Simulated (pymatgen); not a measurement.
# Replacing Mn by Ni in MnH₄Cl₂O₂: what the powder lines tell

MnH₄Cl₂O₂ (space group C2/m, No. 12); a = 7.409 Å, b = 8.800 Å, c = 3.691 Å and β = 98.7°. Kinematic patterns for neutrons of 2.0775 Å, with 50 % of the Mn atoms replaced at random by Ni. Each pattern is scaled to its strongest line.

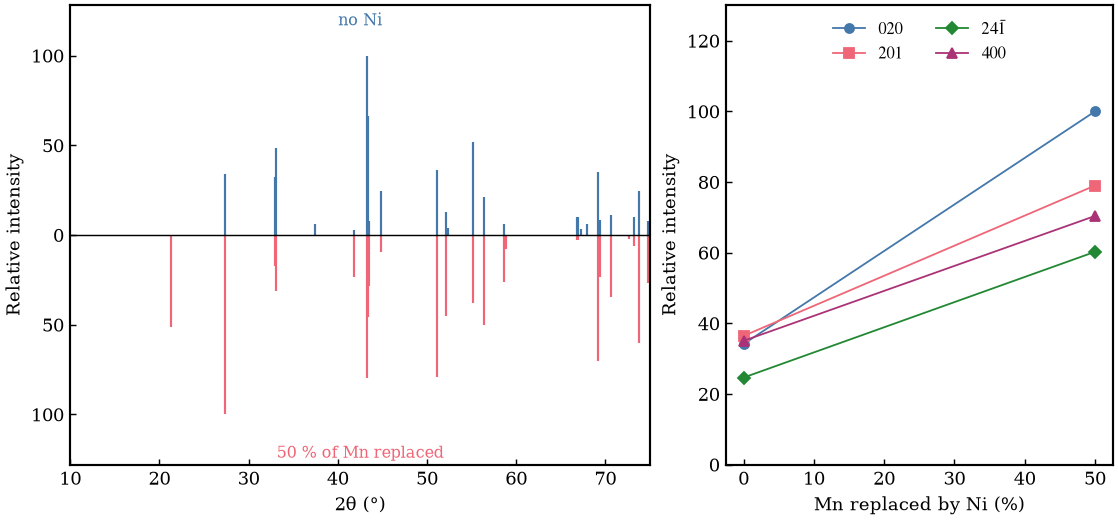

(020) at 27.31° changes most, from 34 % of the strongest line to 100 %. For neutrons Mn has a scattering length of −3.7 fm and Ni one of 10.3 fm, so the site's average goes to 3.3 fm. The cell was kept fixed, so the lines stay where they are; in a real solid solution the lattice constants would change too and shift them.

Unless a measurement is named, the values are calculated.

Wall times of the underlying runs (pymatgen, neutron powder pattern, MnH4Cl2O2): 2 runs, 1.5 s each, on 1 thread of Arm Neoverse V1, shared host.
